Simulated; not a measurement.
# The substitutional impurity Pt_C in C (Fd-3m) at charge −1, part 2 of 2

How does the lattice of C (Fd-3m) respond to Pt_C at charge −1, and which states lie at the filling edge? The model is a cell of 128 host atoms with 1 C taken out and 1 Pt put in.

Plane-wave PAW DFT, PBEsol; relaxation and single points of a defect supercell at fixed charge in a uniform background.

So far: The structure; Geometry, PBEsol.

### 3. Single point on the relaxed structure

Level of this step: plane-wave PAW DFT, PBEsol; single point of a charged defect supercell on the structure relaxed with PBEsol; PAW set soft_1.

The relaxed structure is kept and the sampling changed to a 2×2×2 shifted mesh. This run also reports how far each state near the gap is spread, and the spin density at the nuclei.

The sampling is now a 2×2×2 shifted mesh.

qm1_M1.point/input.yaml

```yaml
crystal:
  checkpoint: "../qm1_M1.relax.run"
  host: checkpoint
total_charge: -1
basis:
  ecutwfc: 420
  xc_grid: 2
hamiltonian:
  xc: pbesol
  pseudopotentials: { kind: paw, paw: { folder: soft_1 }, xc_functional: pbe }
kpoints:
  mp_grid: { grid: [2, 2, 2], shift: [0.5, 0.5, 0.5] }
magnetization:
  spin_polarized: true
  initial_magnetization: 1
  spin_locking: { lock_magnetization: hard }
scf:
  occupations: { method: fermi_dirac, width: 0.01 }
  max_iter: 80
output:
  forces: true
  eigenvalues: true
  charged_corrections:
    epsilon: 5.87
    static_epsilon: 5.87
    defect_position: [0.5, 0.5, 0.5]
  eigenstates: { localisation: true }
  populations: true
  efg: {}
  band_densities: [{ bands: [v1, v1] }, { bands: [c1, c1] }]
  write_density: true
  write_potential: true
  volumetric_format: npy
  elf: true
checkpoint:
  read: "../qm1_M1.relax.run"
  write: "../qm1_M1.point.run"
  compress: false
  write_wavefunctions: false
  write_every: 100000
```

Started as:

```console
dft run input.yaml --threads 4 --pin off --max-ram 7536MiB --backend cpu --events-out ev --progress --plain --runs-dir out
```

Numbers of over 12 decimals in the logs are rounded to 6 here.

The program printed:

```text
[...]
crystal.checkpoint: the structure is that of <dir>, a `relax` run, at its step 13: its result, under pbesol at a charge of -1 e; 128 atoms read, 0 with a starting moment; crystal.structure_sha256 for this input is
Pt: output.efg is read without spin–orbit coupling, which moves field gradients at and beside such atoms by some per cent and up to a factor of two; PAW files take it under magnetization.noncollinear and magnetization.spin_orbit
[...]
Crystal: 128 atoms, lattice volume = 718.100 Å³
Basis set: ecut = 420 eV, 14163 PW (Γ), exchange–correlation on 144×144×144 points (8 copies of the dense FFT grid, shifted against one another)
Bands: 392, of which v1, the nominal top of the filled ones, is band 264 counted from 1 (263 counted from 0)
Symmetry: 1 space group operations
[...]
k-points: 4 of 8 (time reversal used)
[...]
Stability of the state it starts from, as read at its close in the collinear treatment: not read negative (Ritz values of 1 − χ₀K, real part plus size of imaginary part, from 0.79 to 1.4, by its mixing steps under no symmetry); [...]
Starting moments: Σ|m| = 1 μB on 128 of 128 sites; this step starts from the density that it was given
[...]
iter 1 solved again at ethr=3.53e-5 eV; its pass at ethr=3.10e-3 eV (dr2=1.86e-1 eV) is discarded
[...]
SCF iter  10: F=-43682.407240 eV  HF=-43682.407240 eV  |F-HF|=2.26e-10  |Δ(HF+E_count)|=   2.72e-9  Δρ=2.57e-7 (↑2.04e-7 ↓2.57e-7)  dr2=5.77e-10  dr2_m=2.32e-10  M=1.000 μB ∫|m|=1.133 μB  ethr=1.44e-12  ⟨swp⟩=7.0  Hψ=13278  notcnv=0
SCF 1 converged in 10 iterations: F = -43682.407240 eV  dr2 = 5.77e-10
[...]
SCF converged after 10 iterations
[...]
Magnetization: 1.0000 μB (264.0000 up, 263.0000 down)
Absolute magnetization: 1.1368 μB (∫|ρ↑−ρ↓|, with the PAW one-centre terms)
[...]
Per-site moments (μB) at R_I (Å): [(-3.47571511074039e-5, 0.634489), (0.000346309, 0.633891), (4.325052381742345e-5, 0.633845), [... 125 left out ...]
Free energy (F): -43682.407240 eV
[...]
Internal energy: -43682.406361 eV  (E = F + TS)
E sigma→0 (E₀):  -43682.406801 eV
Entropy (-TS):   -0.000879 eV (-0.007 meV/atom)
Fermi energy:    17.116357 (↑ 17.116357, ↓ 17.043250) eV
[...]
--- Forces (eV/Å), atoms counted from 1 ---
  atom   1  C      0.03598060     0.03644085     0.03112049
  atom   2  C     -0.05138004    -0.05097660    -0.01462210
  [... 50 atoms left out ...]
  atom  53  C      0.02178463    -0.00431123     0.02169035
  atom  54  C     -0.11529932     0.55544068    -0.06680534
  atom  55  C      0.01870506    -0.16700475     0.02632833
  [... 22 atoms left out ...]
  atom  78  C      0.55137691    -0.11214693    -0.07376878
  atom  79  C     -0.16842696     0.01934344     0.02546720
  [... 4 atoms left out ...]
  atom  84  C     -0.08278377    -0.08575730     0.60870432
  atom  85  Pt    -0.04637745    -0.05265428    -0.20083646
  atom  86  C     -0.08641338    -0.08369393    -0.14839994
  [... 4 atoms left out ...]
  atom  91  C     -0.16157236     0.06834255     0.04706889
  [... 23 atoms left out ...]
  atom 115  C      0.06926233    -0.16101029     0.04657927
  [... 13 atoms left out ...]
  max |Σ_I F_I| component: 9.59e-6 eV/Å
--- PAW observables at the nuclei: V_zz in 10²¹ V/m², potentials from the cell's mean, atoms counted from 1 ---
  [... 104 lines on atoms farther from the defect left out ...]
  atom  53  C  V_zz =    -0.838989   η = 0.1030   by run symmetry: allowed
            electrostatic potential = -420.044062 V   contact ρ = 860.086111 e/Å³   contact ρ_s (e/Å³): all electrons -0.018836, valence -0.021455
  atom  54  C  V_zz =    -1.340120   η = 0.2993   by run symmetry: allowed
[...]
atom  55  C  V_zz =    -0.581385   η = 0.1545   by run symmetry: allowed
[...]
atom  78  C  V_zz =    -1.340318   η = 0.3003   by run symmetry: allowed
[...]
atom  79  C  V_zz =    -0.580419   η = 0.1553   by run symmetry: allowed
[...]
atom  84  C  V_zz =    -2.376895   η = 0.3308   by run symmetry: allowed
[...]
atom  85  Pt V_zz =   -98.829580   η = 0.2331   by run symmetry: allowed
[...]
atom  86  C  V_zz =    -4.851413   η = 0.0814   by run symmetry: allowed
[...]
atom  91  C  V_zz =    -0.612972   η = 0.4639   by run symmetry: allowed
[...]
atom 115  C  V_zz =    -0.613455   η = 0.4637   by run symmetry: allowed
[...]
--- Charged-cell corrections in eV (Makov–Payne, q = -1.000 e, ε = 5.870) ---
[...]
E_corr1          = +0.395605  (monopole, q²α_M/2εL)
[...]
--- Band table (eV; the first three rows and the last of 8) ---
[...]
[... further k-points left out ...]
--- Löwdin populations: 128 sites ---
  site symbol       q [e]    m [muB]
     0      C      3.9925    -0.0000
     1      C      3.9927     0.0007
  [... 50 atoms left out ...]
    52      C      3.9924    -0.0036
    53      C      4.1482     0.1883
    54      C      4.0036    -0.0045
  [... 22 atoms left out ...]
    77      C      4.1481     0.1881
    78      C      4.0037    -0.0045
  [... 4 atoms left out ...]
    83      C      4.1939    -0.0215
    84     Pt     17.0798     0.2261
    85      C      4.3316     0.0943
  [... 4 atoms left out ...]
    90      C      4.0135     0.0037
  [... 23 atoms left out ...]
   114      C      4.0134     0.0037
  [... 13 atoms left out ...]
  spilling = 0.003614 (of n_electrons = 527.000000)
--- Band densities, each state counted as filled ---
  window                                       electrons  max residual (eV)  cut levels
  bands: [v1, v1]                    1.000000 + 1.000000             4.2e-4           1
  bands: [c1, c1]                    1.000000 + 1.000000             3.7e-4           1
```

Elapsed: 6.8 min, on 4 threads of Arm Neoverse V1, shared host; peak memory 5.7 GiB; 25 min of CPU time.

Under PBEsol at a 2×2×2 shifted mesh the largest force component on this structure is 0.61 eV/Å, so it isn't at rest in these settings.

From eigenstates.tsv, first k-point; energies on the run's zero. The participation number counts the atoms that a state is spread over, of 128; bands count from 0.

| spin | band | energy (eV) | occupation | participation | largest share on | share |
| --- | --- | --- | --- | --- | --- | --- |
| down | 257 | 12.848 | 1.00 | 4.9 | Pt85 | 0.44 |
| down | 258 | 13.027 | 1.00 | 4.4 | Pt85 | 0.47 |
| down | 259 | 13.124 | 1.00 | 112.4 | Pt85 | 0.04 |
| down | 260 | 13.572 | 1.00 | 122.0 | Pt85 | 0.02 |
| down | 261 | 13.587 | 1.00 | 121.7 | Pt85 | 0.02 |
| down | 262 | 16.909 | 1.00 | 9.0 | Pt85 | 0.22 |
| down | 263 | 17.468 | 0.00 | 10.6 | Pt85 | 0.23 |
| down | 264 | 17.563 | 0.00 | 12.4 | Pt85 | 0.22 |
| down | 265 | 18.405 | 0.00 | 118.0 | C83 | 0.01 |
| down | 266 | 18.442 | 0.00 | 115.9 | C46 | 0.01 |
| down | 267 | 18.480 | 0.00 | 115.2 | C43 | 0.02 |
| up | 257 | 12.774 | 1.00 | 6.7 | Pt85 | 0.38 |
| up | 258 | 12.958 | 1.00 | 4.9 | Pt85 | 0.44 |
| up | 259 | 13.109 | 1.00 | 118.2 | Pt85 | 0.03 |
| up | 260 | 13.565 | 1.00 | 122.1 | Pt85 | 0.02 |
| up | 261 | 13.574 | 1.00 | 121.4 | Pt85 | 0.02 |
| up | 262 | 16.798 | 1.00 | 8.8 | C86 | 0.23 |
| up | 263 | 17.149 | 0.04 | 9.7 | Pt85 | 0.24 |
| up | 264 | 17.431 | 0.00 | 11.1 | Pt85 | 0.23 |
| up | 265 | 18.397 | 0.00 | 118.0 | C83 | 0.01 |
| up | 266 | 18.434 | 0.00 | 115.1 | C46 | 0.01 |
| up | 267 | 18.472 | 0.00 | 115.5 | C43 | 0.02 |

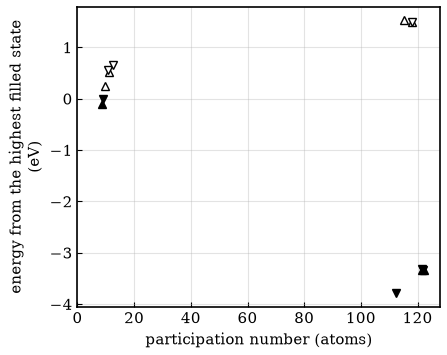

States next to the filling edge at the first k-point: energy against spread. Filled marks are occupied, open marks empty; triangles up and down are the spins.

Löwdin populations of the atoms near the centre, and their excess over far atoms of the same element, which can also hold differences between inequivalent host sites (the log counts sites from 0):

| atom | distance from the centre (Å) | electrons | excess |
| --- | --- | --- | --- |
| Pt85 | 0.13 | 17.080 | - |
| C54 | 1.82 | 4.148 | 0.155 |
| C78 | 1.82 | 4.148 | 0.155 |
| C84 | 1.83 | 4.194 | 0.201 |
| C86 | 1.98 | 4.332 | 0.339 |
| C55 | 2.54 | 4.004 | 0.011 |
| C79 | 2.54 | 4.004 | 0.011 |
| C91 | 2.55 | 4.013 | 0.021 |

The largest moments in the atoms' spheres: Pt85 0.14, C54 0.07, C78 0.07, C86 0.04, C30 0.01, C102 0.01 μB.

Isotropic hyperfine couplings from the contact spin densities (Fermi contact term with core polarisation, no dipolar part), the largest:

| atom | isotope | distance from the centre (Å) | contact spin density (e/Å³) | A (MHz) |
| --- | --- | --- | --- | --- |
| C30 | 13C | 3.91 | 0.158 | 26.3 |
| C102 | 13C | 3.91 | 0.158 | 26.3 |
| C118 | 13C | 3.92 | 0.134 | 22.4 |
| C94 | 13C | 3.92 | 0.134 | 22.3 |
| C22 | 13C | 3.90 | 0.0996 | 16.6 |
| C70 | 13C | 3.90 | 0.0993 | 16.5 |
| C116 | 13C | 2.94 | 0.0979 | 16.3 |
| C92 | 13C | 2.93 | 0.0978 | 16.3 |
| Pt85 | 195Pt | 0.13 | -0.0992 | -14.3 |
| C72 | 13C | 3.90 | 0.0850 | 14.2 |

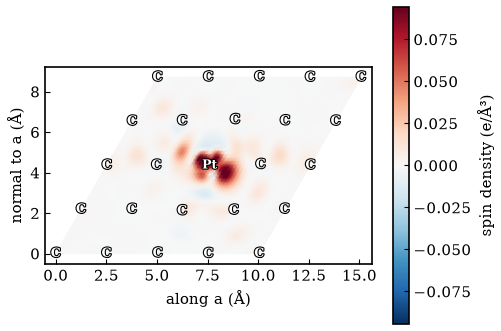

Spin density in the ac plane at fractional y = 0.500, through the centre, with atoms of C and Pt within 0.45 Å of it.

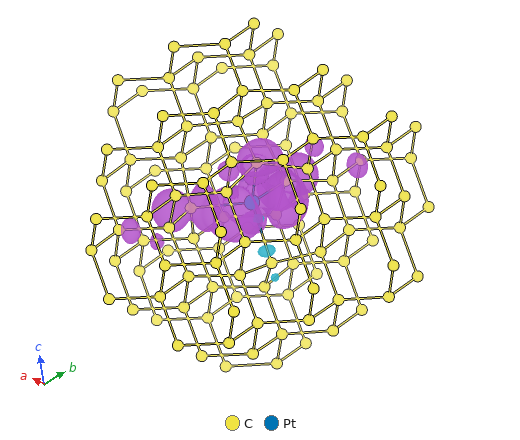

Surfaces of spin density = ±0.021 e/Å³, which hold about 50 % of the integral of its size. The two colours are the two signs. Atoms within 5.5 Å of the centre are drawn.

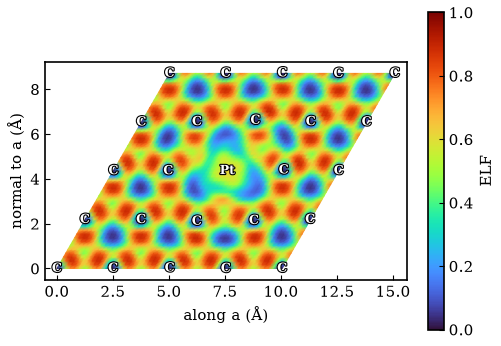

ELF in the ac plane at fractional y = 0.500, through the centre, with atoms of C and Pt within 0.45 Å of it. It is the smooth field of the valence electrons, not physical close to the nuclei.

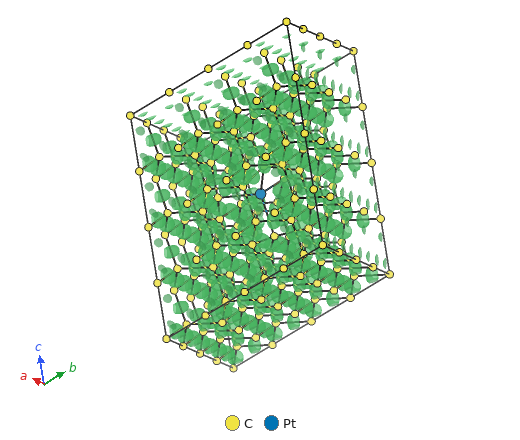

Surface of ELF = 0.85. Bonds to atoms that aren't drawn are left out.

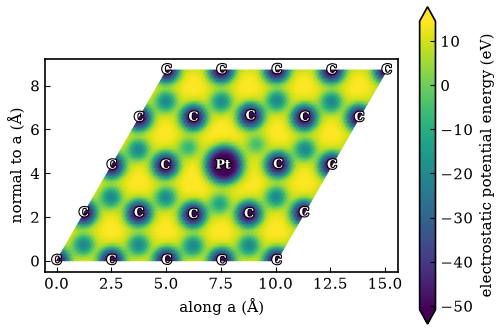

Electrostatic potential energy in the ac plane at fractional y = 0.500, through the centre, with atoms of C and Pt within 0.45 Å of it. With pseudopotentials it is smooth inside the atoms' cores, unlike the true potential.

From the caveats of place-levels on the PBEsol run of this state at a 2×2×2 shifted mesh, each cut to its opening words:

- charge −1 (1 μB): its alignment with the host at atomic sites is doubtful: the mean over the far sites moves by +0.0635 eV from their farther parts to their nearer, more than [...]

### 4. Outcome

* charge: −1
* total moment: 1.00 μB, locked in the input
* energy gained in the first finished relaxation of this state as set up: 21.58 eV, from the randomly displaced start
* largest displacement from the ideal sites: 0.45 Å
* neighbours of Pt85: C 1.85, C 1.86, C 1.88, C 1.88, C 2.47, C 2.47, C 2.52, C 2.52 Å
* correction by place-levels, image charge and alignment (PBEsol): -0.07 eV
* move of Pt85 off its site: 0.13 Å
* states at the filling edge: highest filled above lowest empty

In words: At charge −1 the cell relaxes by 21.58 eV from its start (a figure that depends in part on that start) in its first finished relaxation; after the last one (PBEsol) atoms stand up to 0.45 Å from the ideal sites. place-levels (PBEsol) holds charge −1 at 1 μB, and puts (0/−1) at 3.26 eV above the valence top, with a gap of 4.02 eV. The energy fell by 21.584 eV from the randomly displaced start; against the sites as typed, C86 ends farthest off, by 0.45 Å, once the mean shift is taken out. Against a neutral run at the same places, place-levels reads the difference in charge as narrow (1.27 Å where it is widest against the cell, wide from 1.42 Å); the carrier so read can be that of either run. Under PBEsol at a 2×2×2 shifted mesh, the highest filled level lies above the lowest empty one, over k-points or spin channels, under a smearing of 0.01 eV. Limits: PBEsol makes the gap too small and tends to spread out bound carriers; spin–orbit coupling, which can matter with heavy atoms, is left out; force components of up to 0.61 eV/Å remain in a run at the final settings.

[Logs are printed without paths, hosts, clocks, repeated set-up lines and the standing remarks that a program may print on its own settings, such as how far it seeks lower states.]

[Hosts, paths, dates, database ids (printed as entryN), source tags and the programs' standing remarks are cut or masked in the printed files.]

[A defect's name tells the site on which it was built; relaxed atoms can leave that site.]

[For some hosts the program warned that the k-mesh of the response run may be too coarse for force constants and the static dielectric constant; such warnings are not shown here.]
